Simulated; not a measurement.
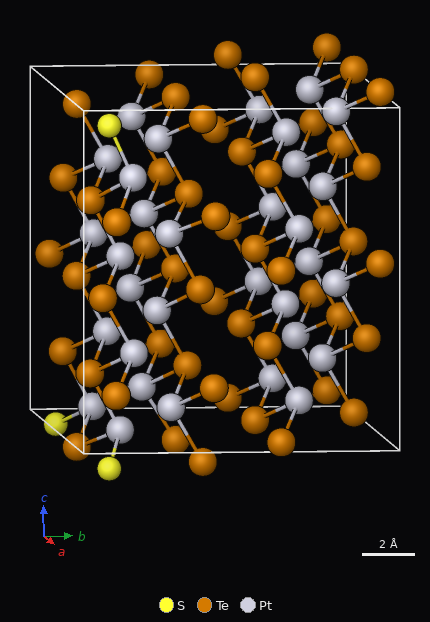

Figure 1. The structure (ball-and-stick view of the cell of the calculation, seen slightly off an axis; bonded neighbours outside the cell are drawn too). An atom can appear more than once, as a periodic image.

# Run report: Pt$_{32}$Te$_{31}$S, single-point calculation (part 1 of 3)

- system: Pt$_{32}$Te$_{31}$S (defect cell, 64 atoms in the cell)
- method: DFT PBE, scalar-relativistic, plane waves, PAW, spin-polarised

The structure derives from an entry of the Crystallography Open Database.

Input:
```yaml
crystal:
  lattice:
    - [3.963132, 6.864345, 0.0]
    - [0.0, -2.288115, -13.322067]
    - [-11.889397, 6.864346, 0.0]
  atoms:
    - { symbol: S, position: [0.7762732599, 0.1190867208, 0.9263817646], spin: 0.2 }
    - { symbol: Te, position: [0.2723870829, 0.1017181644, 0.9245599007] }
    - { symbol: Te, position: [0.5252180952, 0.1032405038, 0.6764584239] }
    - { symbol: Te, position: [0.3983839553, 0.6025824034, 0.7975523489] }
    - { symbol: Te, position: [0.0213880808, 0.1016409052, 0.6768029548] }
    - { symbol: Te, position: [0.8985665639, 0.6009150317, 0.7976327879] }
    - { symbol: Te, position: [0.2723367219, 0.1008159904, 0.4232819692] }
    - { symbol: Te, position: [0.1478256898, 0.5999260562, 0.5476667253] }
    - { symbol: Te, position: [0.7732277758, 0.0995633109, 0.4231279562] }
    - { symbol: Te, position: [0.6490055497, 0.6017723042, 0.5471972125] }
    - { symbol: Te, position: [0.0207162583, 0.0996937301, 0.1707455179] }
    - { symbol: Te, position: [0.8983698722, 0.599106203, 0.2966216067] }
    - { symbol: Te, position: [0.5242787259, 0.1013618165, 0.1714185887] }
    - { symbol: Te, position: [0.3985798918, 0.6000481193, 0.2964467803] }
    - { symbol: Te, position: [0.6482529872, 0.6017186279, 0.0471390378] }
    - { symbol: Te, position: [0.1483856931, 0.6001483209, 0.0471464827] }
    - { symbol: Te, position: [0.8522254605, 0.4018493769, 0.9533737956] }
    - { symbol: Te, position: [0.3512720664, 0.4006460052, 0.9527035443] }
    - { symbol: Te, position: [0.601902875, 0.3999196108, 0.7029231547] }
    - { symbol: Te, position: [0.4785207022, 0.9019185422, 0.826176411] }
    - { symbol: Te, position: [0.1026592304, 0.3997480692, 0.7019316107] }
    - { symbol: Te, position: [0.9777298586, 0.8993709149, 0.8260218451] }
    - { symbol: Te, position: [0.3522841083, 0.3988249458, 0.4526151217] }
    - { symbol: Te, position: [0.228041672, 0.8991780606, 0.5759776856] }
    - { symbol: Te, position: [0.8499837341, 0.3939308663, 0.4560021718] }
    - { symbol: Te, position: [0.726726114, 0.8993411806, 0.5756383038] }
    - { symbol: Te, position: [0.1037081783, 0.3944978287, 0.201207688] }
    - { symbol: Te, position: [0.9771749951, 0.8989053422, 0.3261827177] }
    - { symbol: Te, position: [0.5953909653, 0.3966666984, 0.2014196784] }
    - { symbol: Te, position: [0.4772062277, 0.899327777, 0.3256756064] }
    - { symbol: Te, position: [0.7269319641, 0.9008869704, 0.0768902896] }
    - { symbol: Te, position: [0.2281857686, 0.8996392422, 0.0766806092] }
    - { symbol: Pt, position: [0.6728707522, 0.695678733, 0.8891202658] }
    - { symbol: Pt, position: [0.171905809, 0.695961985, 0.8900378027] }
    - { symbol: Pt, position: [0.4224918662, 0.6952039663, 0.6389293291] }
    - { symbol: Pt, position: [0.2961812508, 0.195782587, 0.7670039493] }
    - { symbol: Pt, position: [0.922516502, 0.6947249787, 0.6398785649] }
    - { symbol: Pt, position: [0.7960768613, 0.1905590927, 0.7765519002], spin: 0.2 }
    - { symbol: Pt, position: [0.1715653817, 0.6931702919, 0.3891493398] }
    - { symbol: Pt, position: [0.0457161976, 0.1931432007, 0.51728479] }
    - { symbol: Pt, position: [0.6728760472, 0.6934240664, 0.3881548545] }
    - { symbol: Pt, position: [0.5467405747, 0.1928069944, 0.5159136194] }
    - { symbol: Pt, position: [0.9227302522, 0.6942895815, 0.1394994968] }
    - { symbol: Pt, position: [0.7966531749, 0.1936624696, 0.2650334548] }
    - { symbol: Pt, position: [0.4215017709, 0.6947946008, 0.1385952498] }
    - { symbol: Pt, position: [0.2954500423, 0.1927705529, 0.2639153391] }
    - { symbol: Pt, position: [0.5578996683, 0.1902058645, 0.0102243753], spin: 0.2 }
    - { symbol: Pt, position: [0.0325409888, 0.1906872155, 0.010742779], spin: 0.2 }
    - { symbol: Pt, position: [0.9529562472, 0.8069420924, 0.9852123582] }
    - { symbol: Pt, position: [0.4548290702, 0.8071728993, 0.983771989] }
    - { symbol: Pt, position: [0.7038255521, 0.8070104693, 0.7342344564] }
    - { symbol: Pt, position: [0.5775495057, 0.307750466, 0.8611972524] }
    - { symbol: Pt, position: [0.2049184093, 0.8065360121, 0.73476991] }
    - { symbol: Pt, position: [0.0784059516, 0.3078227624, 0.8609676532] }
    - { symbol: Pt, position: [0.4536185813, 0.805394366, 0.4832558514] }
    - { symbol: Pt, position: [0.3287332765, 0.3050491008, 0.6105385071] }
    - { symbol: Pt, position: [0.9538698478, 0.8052921712, 0.4844607257] }
    - { symbol: Pt, position: [0.8262344176, 0.3006904742, 0.6164528885] }
    - { symbol: Pt, position: [0.2035080253, 0.8052448104, 0.2343943726] }
    - { symbol: Pt, position: [0.0777128183, 0.3035982389, 0.3613332653] }
    - { symbol: Pt, position: [0.7032688248, 0.8055504281, 0.2337318152] }
    - { symbol: Pt, position: [0.5772217326, 0.3040093664, 0.3603335499] }
    - { symbol: Pt, position: [0.8263177462, 0.3061645733, 0.1102735115] }
    - { symbol: Pt, position: [0.3259386569, 0.2985363226, 0.1050837675] }
magnetization:
  spin_polarized: true
basis:
  ecutwfc: 420
  fft_grid_basis: typed
kpoints:
  mp_grid: { grid: [2, 1, 1] }
hamiltonian:
  xc: pbe
  pseudopotentials: { kind: paw }
scf:
  occupations: { method: gaussian, width: 0.05 }
output:
  forces: true
  stress: false
  eigenvalues: true
  bader: true
  write_density: true
  volumetric_format: npy
  populations: true
```

Hardware: 8 threads of Intel Xeon (Sapphire Rapids), 32 GiB of memory available, shared host.

Command:
```bash
dft run input.yaml --threads 8 --pin off --max-ram 16384MiB --backend cpu --events-out ev --progress --plain --runs-dir out
```

What the program printed:
```
Engine: dft, x86_64-unknown-linux-gnu
Pseudopotentials: kind: paw
Pseudopotential: S, paw, valence charge 6, recommended cutoff 420 eV (normal), S.paw
Pseudopotential: Te, paw, valence charge 16, recommended cutoff 420 eV (normal), Te.paw
Pseudopotential: Pt, paw, valence charge 18, recommended cutoff 420 eV (normal), Pt.paw
Functional definition: PBE
  parameter kappa = 0.804
  parameter beta = 0.06672455060314922
  exchange = pbe_x(kappa = kappa, mu = beta*pi^2/3)
  correlation = pbe_c(beta = beta)
Crystal: 64 atoms, lattice volume = 1449.670 Å³
Basis set: ecut = 420 eV, 28355 PW (Γ), exchange–correlation on 108×192×192 points (8 copies of the dense FFT grid, shifted against one another)
Bands: 648, of which v1, the nominal top of the filled ones, is band 539 counted from 1 (538 counted from 0)
Symmetry: 1 space group operations
Space group: P1 (ITA 1), of the structure as read, at distance tolerance 1.1e-4 Å
Magnetic group: BNS 1.1 (UNI 1), of the structure as read, at distance tolerance 1.1e-4 Å
k-points: 2
Non-local potential: S, projectors of the file, l = 0: 2, l = 1: 2, l = 2: 2
Non-local potential: Te, projectors of the file, l = 0: 2, l = 1: 2, l = 2: 2, l = 3: 2
Non-local potential: Pt, projectors of the file, l = 0: 3, l = 1: 2, l = 2: 2, l = 3: 1
PAW form: soft (Blöchl's): semilocal exchange-correlation on the pseudo side does not see the compensation charge
PAW one-centre angular grid: S, 110 points (default); XC on 64 Gauss nodes
PAW one-centre angular grid: Te, 590 points (default); XC on 64 Gauss nodes
PAW one-centre angular grid: Pt, 590 points (default); XC on 64 Gauss nodes
Initial density: superposition of atomic densities (chi_scale 0.1, normalization cell, long waves kept (reshape's long-wave potential 0.17 eV rms))
Starting moments: Σ|m| = 0.8 μB on 4 of 64 sites
Initial wavefunctions: pseudopotential atomic-orbital guess
Functional: x = pbe(κ = 0.804, μ = 0.2195149727645171), c = pbe(β = 0.06672455060314922)
SCF iter   1: F=—  HF=-618046.825052 eV  |F-HF|=—  |Δ(HF+E_count)|=         —  Δρ=2.86e-2 (↑2.86e-2 ↓2.79e-2)  dr2=4.04e1  dr2_m=3.99e-2  M=0.033 μB ∫|m|=0.105 μB  β_m=0.30  ethr=3.10e-3  ⟨swp⟩=6.0  Hψ=9490  notcnv=0  defer=21
Mixer restart at iter 1: flushing history
preconditioner: auto → Kerker (q_TF=auto, 2.597 Å⁻¹)  [metal: Δε(μ)=0.042 eV  Ē_g=8.582 eV  σ=0.050 eV  W_gap=0.45  n_scr=426 (ndim 8)  ℏωp=22.1 eV  f_vac=0.009  D(μ)=23.75/eV (n_scr^D=120)]
spin=Collinear: Kerker preconditioning applied to the charge; magnetization (m = ρ↑ − ρ↓) channel mixes plain (no charge-response kernel on spin).
SCF iter   2: F=—  HF=-618041.717298 eV  |F-HF|=—  |Δ(HF+E_count)|=    5.11e0  Δρ=1.86e-2 (↑1.86e-2 ↓1.81e-2)  dr2=1.79e1  dr2_m=2.08e-2  M=0.024 μB ∫|m|=0.073 μB  β_m=0.52  ethr=3.10e-3  ⟨swp⟩=2.0  Hψ=3024  notcnv=0  defer=346
SCF iter   3: F=—  HF=-618038.952180 eV  |F-HF|=—  |Δ(HF+E_count)|=    2.77e0  Δρ=5.42e-3 (↑5.42e-3 ↓5.35e-3)  dr2=4.46e0  dr2_m=1.52e-3  M=0.007 μB ∫|m|=0.028 μB  β_m=0.76  ethr=1.66e-3  ⟨swp⟩=2.0  Hψ=3435  notcnv=0  defer=388
SCF iter   4: F=—  HF=-618038.498649 eV  |F-HF|=—  |Δ(HF+E_count)|=   4.54e-1  Δρ=1.55e-3 (↑1.55e-3 ↓1.55e-3)  dr2=4.40e-1  dr2_m=7.70e-6  M=0.000 μB ∫|m|=0.006 μB  β_m=0.79  ethr=4.13e-4  ⟨swp⟩=2.0  Hψ=3024  notcnv=0  defer=388
SCF iter   5: F=—  HF=-618038.453936 eV  |F-HF|=—  |Δ(HF+E_count)|=   4.47e-2  Δρ=7.73e-4 (↑7.73e-4 ↓7.64e-4)  dr2=1.35e-1  dr2_m=1.37e-5  M=-0.000 μB ∫|m|=0.003 μB  β_m=0.86  ethr=4.08e-5  ⟨swp⟩=2.0  Hψ=3294  notcnv=0  defer=388
SCF iter   6: F=—  HF=-618038.442886 eV  |F-HF|=—  |Δ(HF+E_count)|=   1.10e-2  Δρ=3.81e-4 (↑3.81e-4 ↓3.80e-4)  dr2=2.05e-2  dr2_m=7.05e-7  M=-0.000 μB ∫|m|=0.001 μB  β_m=0.91  ethr=1.25e-5  ⟨swp⟩=2.0  Hψ=3618  notcnv=0  defer=388
SCF iter   7: F=—  HF=-618038.442279 eV  |F-HF|=—  |Δ(HF+E_count)|=   6.07e-4  Δρ=1.40e-4 (↑1.40e-4 ↓1.38e-4)  dr2=4.54e-3  dr2_m=1.66e-7  M=0.000 μB ∫|m|=0.000 μB  β_m=0.96  ethr=1.90e-6  ⟨swp⟩=2.0  Hψ=3618  notcnv=0  defer=388
SCF iter   8: F=—  HF=-618038.442990 eV  |F-HF|=—  |Δ(HF+E_count)|=   7.11e-4  Δρ=8.30e-5 (↑8.30e-5 ↓8.29e-5)  dr2=2.12e-3  dr2_m=6.74e-10  M=-0.000 μB ∫|m|=0.000 μB  β_m=0.98  ethr=4.21e-7  ⟨swp⟩=2.0  Hψ=3615  notcnv=0  defer=388
SCF iter   9: F=—  HF=-618038.442832 eV  |F-HF|=—  |Δ(HF+E_count)|=   1.58e-4  Δρ=5.71e-5 (↑5.71e-5 ↓5.71e-5)  dr2=6.00e-4  dr2_m=2.69e-9  M=-0.000 μB ∫|m|=0.000 μB  β_m=0.96  ethr=1.96e-7  ⟨swp⟩=2.0  Hψ=3616  notcnv=0  defer=388
SCF iter  10: F=—  HF=-618038.442816 eV  |F-HF|=—  |Δ(HF+E_count)|=   1.57e-5  Δρ=3.21e-5 (↑3.21e-5 ↓3.21e-5)  dr2=1.27e-4  dr2_m=6.33e-11  M=0.000 μB ∫|m|=0.000 μB  β_m=0.91  ethr=5.57e-8  ⟨swp⟩=2.5  Hψ=4462  notcnv=0  defer=388
SCF iter  11: F=—  HF=-618038.442847 eV  |F-HF|=—  |Δ(HF+E_count)|=   3.13e-5  Δρ=1.43e-5 (↑1.43e-5 ↓1.43e-5)  dr2=4.07e-5  dr2_m=1.40e-11  M=0.000 μB ∫|m|=0.000 μB  β_m=0.95  ethr=1.18e-8  ⟨swp⟩=2.0  Hψ=3614  notcnv=0  defer=388
SCF iter  12: F=—  HF=-618038.442845 eV  |F-HF|=—  |Δ(HF+E_count)|=   1.89e-6  Δρ=8.14e-6 (↑8.14e-6 ↓8.13e-6)  dr2=1.12e-5  dr2_m=2.57e-11  M=-0.000 μB ∫|m|=0.000 μB  β_m=0.96  ethr=3.78e-9  ⟨swp⟩=2.0  Hψ=3618  notcnv=0  defer=388
SCF iter  13: F=—  HF=-618038.442847 eV  |F-HF|=—  |Δ(HF+E_count)|=   1.44e-6  Δρ=4.27e-6 (↑4.27e-6 ↓4.27e-6)  dr2=3.59e-6  dr2_m=3.20e-12  M=0.000 μB ∫|m|=0.000 μB  β_m=0.91  ethr=1.04e-9  ⟨swp⟩=2.0  Hψ=3618  notcnv=0  defer=388
SCF iter  14: F=—  HF=-618038.442847 eV  |F-HF|=—  |Δ(HF+E_count)|=   3.16e-7  Δρ=2.45e-6 (↑2.45e-6 ↓2.45e-6)  dr2=9.83e-7  dr2_m=1.68e-12  M=0.000 μB ∫|m|=0.000 μB  β_m=0.84  ethr=3.33e-10  ⟨swp⟩=2.0  Hψ=3616  notcnv=0  defer=388
SCF iter  15: F=—  HF=-618038.442847 eV  |F-HF|=—  |Δ(HF+E_count)|=   1.15e-8  Δρ=1.29e-6 (↑1.29e-6 ↓1.28e-6)  dr2=2.62e-7  dr2_m=6.81e-13  M=0.000 μB ∫|m|=0.000 μB  β_m=0.80  ethr=9.12e-11  ⟨swp⟩=2.0  Hψ=4416  notcnv=0  defer=388
SCF iter  16: F=-618038.442847 eV  HF=-618038.442847 eV  |F-HF|=3.59e-8  |Δ(HF+E_count)|=   1.53e-8  Δρ=7.31e-7 (↑7.31e-7 ↓7.29e-7)  dr2=6.89e-8  dr2_m=2.77e-13  M=0.000 μB ∫|m|=0.000 μB  ethr=9.28e-12  ⟨swp⟩=10.2  Hψ=13549  notcnv=0
SCF 1 converged in 16 iterations: F = -618038.442847 eV  dr2 = 6.89e-8
  greatest PAW one-centre occupation: 1.000 electrons in one spin orbital (limit 2), on the Pt atom at site 37 (counted from 0), in its partial waves of l = 0
```

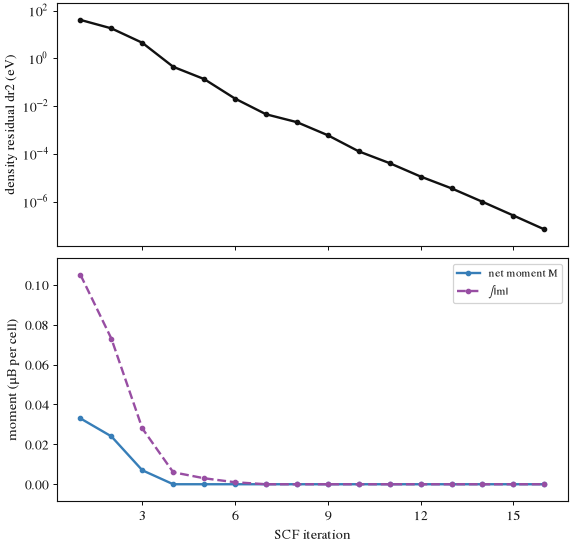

Figure 2. Convergence of the self-consistent field: density residual dr2 and magnetic moment against the SCF iteration. The residual falls at every step. The net moment stays at 0.0 μB per cell, and ∫|m| falls to zero.

```
WARN: the starting moments were not kept: the SCF closed with an absolute magnetisation of 1.3e-6 μB, where they sum to 0.8 μB in size (4 sites). That is at most 0.1 of that sum. Measured as dr2_m measures the in/out step, that magnetisation stands 8.7e-15 eV from none, at or under the dr2_threshold of 1.0e-7 eV: it is no larger than a step whose dr2_m would equal this threshold. The system may hold no moment; this SCF shows only that its start led to no more than that. To try another start: raise the starting moments (crystal.atoms[].spin, magnetization.per_species, magnetization.initial_magnetization, or on a non-collinear deck that types none of these the spinor_matrix: blocks that start its atoms; where the total moment is fixed, keep their sum and leave initial_magnetization as it is; typed ones take the place of any that the run laid by itself, positive ones on a crystal's lanthanoids without a Hubbard term where scf.initial_density.shell_occupations: [] is typed) or, if the notice of its spin-set hold's release reads "site moments contracting" or "site moments show no strong build", lengthen the hold (scf.mixing.spin_hold: { on: { confirm: 4 } }). Each may lead to a state that holds a moment. A second SCF, from the converged charge density, with the starting moments and any scf.initial_density.shell_occupations laid on it anew, would have followed, and was not run: the deck does not ask for one (magnetization.retry_lost_moments is false, the default). To let it run, set magnetization.retry_lost_moments: true and run the deck again, where that key's refused combinations let it; where memory then withholds it, that run's warning says so.
SCF converged after 16 iterations
Magnetization: 0.0000 μB (539.0000 up, 539.0000 down)
Absolute magnetization: 0.0000 μB (∫|ρ↑−ρ↓|, with the PAW one-centre terms)
Spin contamination: 0.0000 ħ² per cell (⟨S²⟩ above its minimum at these occupations)
```

Run time: the run behind this (64 atoms in its input) took 2.4 min on 8 threads of Intel Xeon Platinum 8488C (Sapphire Rapids). The machine was shared, so the time is rough. The program was a development build.
